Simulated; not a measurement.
# Formation energy and levels of the substitutional impurity Ge_Al in Al2O3 (R-3c)

Wanted: the transition levels of a substitutional impurity in Al2O3 (R-3c), from a cell of 80 host atoms with 1 Al taken out and 1 Ge put in.

Program: an electronic-structure code. Level of theory: place-levels on PBEsol runs: charge-transition levels and formation energies with image-charge correction and potential alignment at the atomic sites; PAW set soft_1. Results are calculated unless marked as measured.

The experiments to compare with:

“Multi-petahertz electron interference in Cr:Al2O3 solid-state material” (2018, pmc:5906618) quotes from earlier work for Al2O3, alpha (corundum) (high-purity reference sample): band gap (optical band gap of host from absorption) 8.7 eV [literature value quoted for a high-purity sample; optical absorption edge, temperature …].

### Step 1. The structure

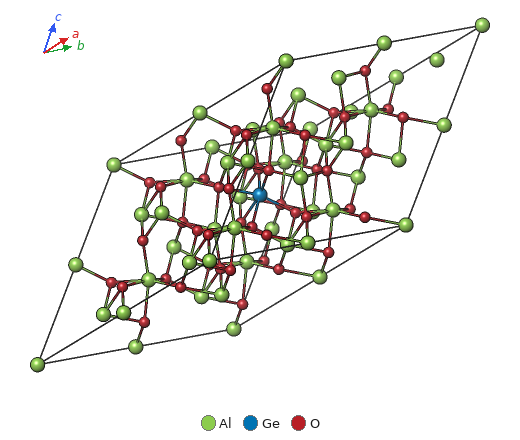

The cell as given, from a free direction (aluminium green, germanium blue, oxygen red). Bonds to atoms that aren't drawn are left out. Some periodic images of atoms are drawn too.

The cell holds 80 atoms: 31 Al, 1 Ge and 48 O. Cell: a = 10.278 Å, b = 10.278 Å, c = 10.278 Å, α = 55.3°, β = 55.3°, γ = 55.3°. It derives from Al2O3 (space group R-3c). Nearest the centre at fractional (0.426, 0.426, 0.426): Ge2 at 0.00 Å, O49 at 1.86 Å, O20 at 1.86 Å, O26 at 1.86 Å, O47 at 1.97 Å, O25 at 1.97 Å, O18 at 1.97 Å, Al1 at 2.66 Å.

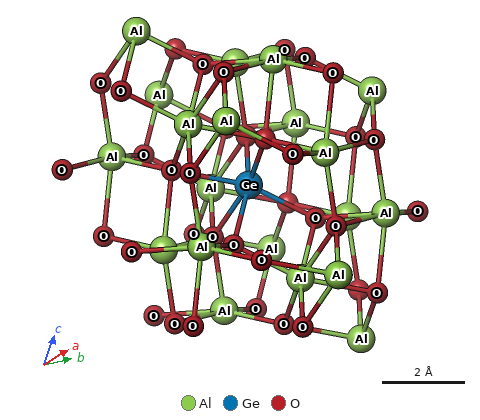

The atoms within 5 Å of the centre.

Structure file:

```xyz
80
Lattice="4.7733 2.7559 8.6752 -4.7733 2.7559 8.6752 0.0000 -5.5117 8.6752" Properties=species:S:1:pos:R:3 pbc="T T T"
Al    0.0000    0.0000    8.4317
Ge    0.0000    0.0000   11.0876
Al    0.0000    0.0000    1.9253
Al    0.0000    0.0000    4.5811
O     0.9268   -1.3779    5.4220
O     1.6567    0.1137    7.5908
O    -1.6567   -0.1137    5.4220
O     0.7299    1.4916    5.4220
O    -0.7299   -1.4916    7.5908
O    -0.9268    1.3779    7.5908
Al    0.0000   -2.7559   12.7694
Al    0.0000   -2.7559   15.4252
Al    0.0000   -2.7559    6.2629
Al    0.0000   -2.7559    8.9188
O     0.9268   -4.1338    9.7597
O     1.6567   -2.6422   11.9285
O    -1.6567   -2.8696    9.7597
O     0.7299   -1.2642    9.7597
O    -0.7299   -4.2475   11.9285
O    -0.9268   -1.3779   11.9285
Al   -2.3867    1.3779   12.7694
Al   -2.3867    1.3779   15.4252
Al   -2.3867    1.3779    6.2629
Al   -2.3867    1.3779    8.9188
O    -1.4598    0.0000    9.7597
O    -0.7299    1.4916   11.9285
O    -4.0434    1.2642    9.7597
O    -1.6567    2.8696    9.7597
O    -3.1166   -0.1137   11.9285
O    -3.3135    2.7559   11.9285
Al   -2.3867   -1.3779   17.1070
Al   -2.3867   -1.3779   19.7628
Al   -2.3867   -1.3779   10.6005
Al   -2.3867   -1.3779   13.2564
O    -1.4598   -2.7559   14.0973
O    -0.7299   -1.2642   16.2661
O    -4.0434   -1.4916   14.0973
O    -1.6567    0.1137   14.0973
O    -3.1166   -2.8696   16.2661
O    -3.3135    0.0000   16.2661
Al    2.3867    1.3779   12.7694
Al    2.3867    1.3779   15.4252
Al    2.3867    1.3779    6.2629
Al    2.3867    1.3779    8.9188
O     3.3135    0.0000    9.7597
O     4.0434    1.4916   11.9285
O     0.7299    1.2642    9.7597
O     3.1166    2.8696    9.7597
O     1.6567   -0.1137   11.9285
O     1.4598    2.7559   11.9285
Al    2.3867   -1.3779   17.1070
Al    2.3867   -1.3779   19.7628
Al    2.3867   -1.3779   10.6005
Al    2.3867   -1.3779   13.2564
O     3.3135   -2.7559   14.0973
O     4.0434   -1.2642   16.2661
O     0.7299   -1.4916   14.0973
O     3.1166    0.1137   14.0973
O     1.6567   -2.8696   16.2661
O     1.4598    0.0000   16.2661
Al    0.0000    2.7559   17.1070
Al    0.0000    2.7559   19.7628
Al    0.0000    2.7559   10.6005
Al    0.0000    2.7559   13.2564
O     0.9268    1.3779   14.0973
O     1.6567    2.8696   16.2661
O    -1.6567    2.6422   14.0973
O     0.7299    4.2475   14.0973
O    -0.7299    1.2642   16.2661
O    -0.9268    4.1338   16.2661
Al    0.0000    0.0000   21.4446
Al    0.0000    0.0000   24.1004
Al    0.0000    0.0000   14.9382
Al    0.0000    0.0000   17.5940
O     0.9268   -1.3779   18.4349
O     1.6567    0.1137   20.6037
O    -1.6567   -0.1137   18.4349
O     0.7299    1.4916   18.4349
O    -0.7299   -1.4916   20.6037
O    -0.9268    1.3779   20.6037
```

Known beforehand: the electronic dielectric constant, (3.29, 3.29, 3.26), and the static one, (9.66, 9.66, 11.75), from a response run on this crystal (DFPT, PBEsol) at that run's own cell.

The cell's shortest repeat is 9.5 Å.

### Step 2. Charge states

Levels follow from differences of total energies between charge states, each relaxed by itself.

Each atom starts 0.05 Å or so off its site in a random direction: a symmetric start keeps its symmetry, and would miss off-centre moves and Jahn–Teller distortions. Forces are taken at one point at (¼, ¼, ¼). The cell holds 1 electron more than the neutral one, with a uniform background that keeps it neutral on the whole.

The sampling was tested on the host first: at the k-points planned (1x1x1 shifted 0.25 0.25 0.25) its energy lies 0.004 eV an atom from the dense-mesh value, under the bound of 0.02 eV set for this test; that bounds the host's error, not the defect's.

One of the inputs; charge, spin and start change from state to state.

Contents of qm1.relax/input.yaml:

```yaml
crystal:
  lattice:
    - [2.38665266, 1.37793456, 4.33762254]
    - [-2.38665266, 1.37793456, 4.33762254]
    - [0.0, -2.75586912, 4.33762254]
  atoms:
    - { symbol: Al, position: [0.6479532, 0.6479532, 0.6479532] }
    - { symbol: Al, position: [0.8520468, 0.8520468, 0.8520468] }
    - { symbol: Al, position: [0.1479532, 0.1479532, 0.1479532] }
    - { symbol: Al, position: [0.3520468, 0.3520468, 0.3520468] }
    - { symbol: O, position: [0.44416831, 0.05583169, 0.75] }
    - { symbol: O, position: [0.94416831, 0.25, 0.55583169] }
    - { symbol: O, position: [0.05583169, 0.75, 0.44416831] }
    - { symbol: O, position: [0.75, 0.44416831, 0.05583169] }
    - { symbol: O, position: [0.25, 0.55583169, 0.94416831] }
    - { symbol: O, position: [0.55583169, 0.94416831, 0.25] }
  supercell: [2, 2, 2]
  defects: [{ substitution: { at: 1, symbol: Ge } }]
total_charge: -1
basis:
  ecutwfc: 420
  xc_grid: 2
hamiltonian:
  xc: pbesol
  pseudopotentials: { kind: paw, paw: { folder: soft_1 }, xc_functional: pbe }
kpoints:
  mp_grid: { grid: [1, 1, 1], shift: [0.25, 0.25, 0.25] }
scf:
  occupations: { method: fixed }
  max_iter: 100
output:
  forces: true
  charged_corrections: { epsilon: [3.29, 3.29, 3.26], static_epsilon: [9.66, 9.66, 11.75] }
relax:
  f_tol: 0.02
  max_steps: 80
  random_displacement: { amplitude: 0.05, seed: 7693 }
checkpoint:
  write: "../qm1.relax.run"
  compress: false
  write_wavefunctions: true
  write_every: 100000
```

On the command line:

```
$ dft run input.yaml --threads 4 --pin off --max-ram 7536MiB --backend cpu --events-out ev --progress --plain --runs-dir out
```

Defect states can disperse in a cell of this size, so the energy is taken again at a 2×2×2 shifted mesh, on the relaxed structure.

The run of this state that the levels use, under PBEsol:

Contents of qm1.point/input.yaml:

```yaml
crystal:
  checkpoint: "../qm1.relax.run"
  host: checkpoint
total_charge: -1
basis:
  ecutwfc: 420
  xc_grid: 2
hamiltonian:
  xc: pbesol
  pseudopotentials: { kind: paw, paw: { folder: soft_1 }, xc_functional: pbe }
kpoints:
  mp_grid: { grid: [2, 2, 2], shift: [0.5, 0.5, 0.5] }
scf:
  occupations: { method: fermi_dirac, width: 0.01 }
  max_iter: 100
output:
  forces: true
  eigenvalues: true
  charged_corrections:
    epsilon: [3.29, 3.29, 3.26]
    static_epsilon: [9.66, 9.66, 11.75]
    defect_position: [0.426023, 0.426023, 0.426023]
  eigenstates: { localisation: true }
  populations: true
  band_densities: [{ bands: [v1, v1] }, { bands: [c1, c1] }]
  write_density: true
  write_potential: true
  volumetric_format: npy
checkpoint:
  read: "../qm1.relax.run"
  write: "../qm1.point.run"
  compress: false
  write_wavefunctions: false
  write_every: 100000
```

Relaxations under PBEsol at one point at (¼, ¼, ¼); times on 4 threads of Arm Neoverse V1, shared host:

```
charge  moment (μB)  occupations    outcome  steps  largest displacement against the far atoms (Å)     time
    −1            0        fixed  converged      8                                            0.31     76 s
     0            1        fixed  converged      6                                            0.15  1.9 min
    +1            0        fixed  converged      5                                            0.06     50 s
```

Single points under PBEsol at a 2×2×2 shifted mesh; times on 4 threads of Arm Neoverse V1, shared host:

```
charge  moment (μB)  occupations    outcome     time
    −1            0  fermi-dirac  converged     81 s
     0            1  fermi-dirac  converged  2.8 min
    +1            0  fermi-dirac  converged     88 s
```

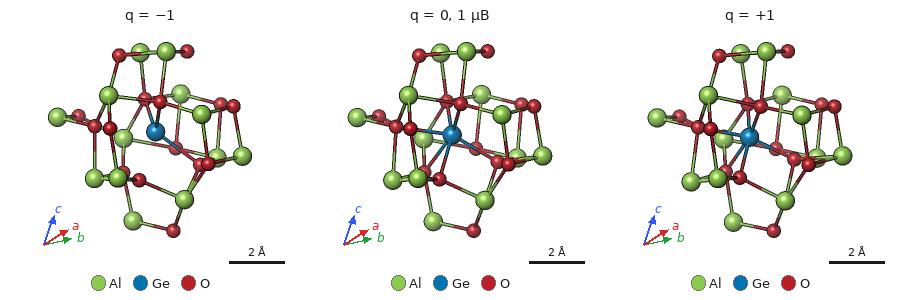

The structures near the centre after relaxation with PBEsol, by charge.

Distances (Å) from Ge2 to the nearest atoms after relaxation with PBEsol:

```
charge  moment (μB)      1.      2.      3.      4.      5.      6.
    −1            0  O 2.06  O 2.06  O 2.06  O 2.30  O 2.30  O 2.30
     0            1  O 1.96  O 1.96  O 1.96  O 2.13  O 2.13  O 2.13
    +1            0  O 1.85  O 1.85  O 1.85  O 1.96  O 1.96  O 1.96
```

### Step 3. Levels against the band edges, PBEsol

A charged cell interacts with its images and the background, and its potential has another zero than the host's. place-levels removes the first by a point-charge model, screened by the static dielectric constant since the ions have relaxed around the charge, and the second by comparing potentials at atoms far from the defect.

The host is a run of the defect-free crystal in the same cutoffs, grids and k-points, so that basis and sampling errors cancel in part in the differences. The host is run in a cell of 10 atoms on a matching mesh. Its band edges are searched through the zone by a band path, so the gap is smaller than, or equal to, that on the mesh. Chemical potentials are energies per atom of Al (fcc) and Ge (diamond), run with the same functional and cutoff.

Contents of levels.point.yaml:

```yaml
host:
  run: host.point.run
states: [qm1.point.run, q0_M1.point.run, qp1.point.run]
geometry_from:
  qm1.point.run: qm1.relax.run
  q0_M1.point.run: q0_M1.relax.run
  qp1.point.run: qp1.relax.run
  host.point.run: host.relax.run
chemical_potentials:
  Al:
    energy: -524.554572
    dataset: <sha256 of the dataset>
  Ge:
    energy: -4253.503085
    dataset: "<sha256 of the dataset>"
epsilon: [3.29, 3.29, 3.26]
static_epsilon: [9.66, 9.66, 11.75]
vertical:
  - { from: qm1.point.run, to: qm1.point_neutral.run }
  - { from: qp1.point.run, to: qp1.point_neutral.run }
```

On the command line:

```
$ dft place-levels levels.point.yaml -- --threads 4 --pin off --max-ram 7536MiB
```

Numbers of over 12 decimals in the logs are rounded to 6 here.

The program printed:

```text
[... repeated set-up lines and file paths are left out, and long positions are rounded to six places ...]
(+1/0) 4.461 eV above the valence edge, 1.577 eV under the conduction edge; not on the lower envelope
(0/-1) 4.087 eV above the valence edge, 1.952 eV under the conduction edge; not on the lower envelope
(+1/-1) 4.274 eV above the valence edge, 1.764 eV under the conduction edge: charges between them are lowest nowhere
formation energy of charge +1: +1.721 eV with the Fermi level at the valence edge
formation energy of charge 0: +6.182 eV with the Fermi level at the valence edge
formation energy of charge -1: +10.269 eV with the Fermi level at the valence edge
vertical -1 to 0: no energy, since no alignment is typed
  the change from vertical[0].from (qm1.point.run) to vertical[0].to (qm1.point_neutral.run): by its potential at epsilon [3.29, 3.29, 3.26] it stands at 0.438 0.439 0.439, with an rms radius of about 2.1 Å (1.2 1.2 1.2 Å across the planes of the cell's [...]
vertical +1 to 0: no energy, since no alignment is typed
  the change from vertical[1].from (qp1.point.run) to vertical[1].to (qp1.point_neutral.run): by its potential at epsilon [3.29, 3.29, 3.26] it stands at 0.424 0.425 0.425, with an rms radius of about 2.4 Å (1.4 1.4 1.4 Å across the planes of the cell's [...]
  edges by pbesol, gap 6.038 eV; the host is sampled to repeats of 19.09 Å
  the defect's cells are sampled to repeats of 19.09 Å, like sampling
  charge +1: -47565.8963 eV with its correction of +0.368 eV, at epsilon [9.66, 9.66, 11.75], aligned at sites: +0.1392 eV, mean over 29 atomic sites at or beyond 4.77 Å from the defect at [0.4260, 0.4260, 0.4260], with +0.000000 for the charge's moments and [...]
  charge 0: +0.000 eV for its dipole among its images, +0.000 omitted
  charge -1: -47542.3379 eV with its correction of +0.096 eV, at epsilon [9.66, 9.66, 11.75], aligned at sites: +0.1324 eV, mean over 29 atomic sites at or beyond 4.77 Å from the defect at [0.4260, 0.4260, 0.4260], with +0.000000 for the charge's moments and [...]
  of states[2] (qp1.point.run): it parts from the run at its places by a charge that spreads by about 1.4 Å along one vector (1.4 Å or more is wide), by its potential at epsilon [3.29, 3.29, 3.26], taken for that of held ions (one typed too small widens it), [...]
  of states[0] (qm1.point.run): its alignment with the host at atomic sites is doubtful: the mean over the far sites moves by -0.0723 eV from their farther parts to their nearer, more than 0.05 eV. [...]
  of vertical[0].from (qm1.point.run): its displacements don't fall off away from the defect: farther atoms stand 0.014 Å off the host's places. [...]
  of vertical[0].to (qm1.point_neutral.run): its displacements don't fall off away from the defect: farther atoms stand 0.014 Å off the host's places. [...]
  of vertical[1].from (qp1.point.run): it parts from the run at its places by a charge that spreads by about 1.4 Å along one vector (1.4 Å or more is wide), by its potential at epsilon [3.29, 3.29, 3.26], taken for that of held ions (one typed too small [...]
  of vertical[1].to (qp1.point_neutral.run): its moments are held at its close (magnetization.spin_locking), by a field of 0.142 eV a Bohr magneton, and its energy and levels are of the state that this holds: a run that lets them go can end lower
```

Wall time 0.36 s (4 threads of Arm Neoverse V1, shared host).

(Part 1 of 2 ends here.)

[Logs are printed without paths, hosts, clocks, repeated set-up lines and the standing remarks that a program may print on its own settings, such as how far it seeks lower states.]

[Hosts, paths, dates, database ids (printed as entryN), source tags and the programs' standing remarks are cut or masked in the printed files.]

[Where a table of states has a column of steps, it counts the stored structures, which are thinned; the runs took as many ionic steps or more.]

[A defect's name tells the site on which it was built; relaxed atoms can leave that site.]

[For some hosts the program warned that the k-mesh of the response run may be too coarse for force constants and the static dielectric constant; such warnings are not shown here.]
